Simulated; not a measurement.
**Single-point calculation, with input and output: CrF₃ (charge +1)**

The run: single-point calculation of CrF₃, charge +1, multiplicity 5. Method and program: UKS PBE-D4/def2-TZVP.

The geometry comes from this level: r2SCAN-D4/def2-TZVP.

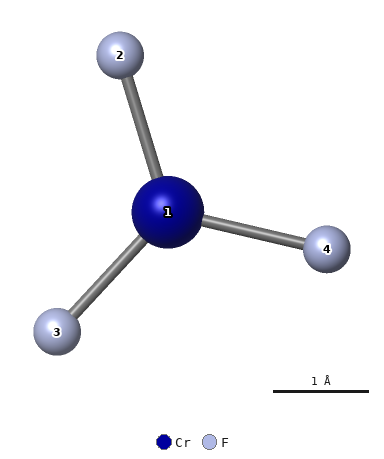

**Figure 1.** The structure as given in the input (ball-and-stick view, seen on its broad side; atoms are numbered from 1 in the order of the input). Sticks mark near contacts.

Key numbers:

```csv
quantity,value
outcome,converged
total energy,−36552.2365 eV
mean-field energy,−36552.1862 eV
dispersion energy,−0.0503 eV
⟨S²⟩,6.013
SCF solution under orbital rotations,stable
HOMO (either spin),−14.03 eV
LUMO (either spin),−17.72 eV
hardware,"4 threads of Arm Neoverse V1, 23 GiB of memory available, shared host"
wall time,3.8 s (CPU time 14 s)
peak memory,0.3 GiB
```

The input:
```yaml
crystal:
  periodic: [false, false, false]
  atoms:
    - {symbol: Cr, position_ang: [-0.000096, 0.000050, 0.009729]}
    - {symbol: F, position_ang: [1.725032, -0.026149, 0.009180]}
    - {symbol: F, position_ang: [-0.839721, 1.507007, -0.019615]}
    - {symbol: F, position_ang: [-0.885215, -1.480908, 0.000706]}
basis:
  gaussian: {orbitals: def2-TZVP, initial_orbitals: start.molden}
total_charge: 1
magnetization: {spin_polarized: true, initial_magnetization: 4}
hamiltonian: {xc: pbe, dispersion: d4}
scf: {omitted_lower_state_checks: [starts]}
output: {orbitals: {seedname: orbitals}}
```

Launch command:
```bash
dft run in.yaml --threads 4 --pin off --events-out ev --progress --plain --max-ram 3916MiB
```

The program's output:
```
Functional definition: PBE
  name "PBE"
  cite "Perdew, Burke & Ernzerhof, Phys. Rev. Lett. 77, 3865 (1996) doi:10.1103/PhysRevLett.77.3865"
  parent pbe
  parameter kappa = 0.804
  parameter beta = 0.06672455060314922
  exchange = pbe_x(kappa = kappa, mu = beta*pi^2/3)
  correlation = pbe_c(beta = beta)
these checks for a lower state are left out or cut short: starts
897 factors; their error is unknown
mean field evaluation 1: about -36551.9170 eV, gradient 8.3e0 eV
mean field evaluation 2: about -36552.1953 eV, gradient 4.9e-1 eV
mean field evaluation 4: about -36552.1861 eV, gradient 1.2e-1 eV
mean field evaluation 8: about -36552.1861 eV, gradient 1.4e-5 eV
mean field evaluation 16: about -36552.1861 eV, gradient 6.3e-7 eV
mean field -36552.18613149 eV, -1343.2680643707 hartree, gradient 6.3e-7 eV, S^2 6.012559; 0 other end points of the search recorded, 0 dependent functions left out
reference -36552.18617264 eV, -1343.2680658828 hartree; 27, 23 occupied and 111, 115 virtual orbitals, 897 factors
Total energy: -36552.23650422 eV, -1343.2699155342 hartree
Checks for a lower state left out: starts
```

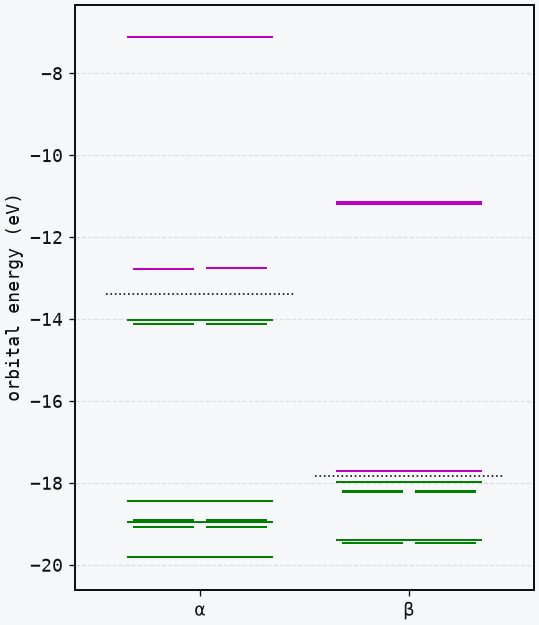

**Figure 2.** Orbital energies near the frontier for α and β spins; the dotted line parts filled from empty levels, and levels within 0.02 eV of each other stand side by side. α: highest filled −14.03 eV, lowest empty −12.77 eV, 1.26 eV apart; β: highest filled −17.97 eV, lowest empty −17.72 eV, 0.25 eV apart.
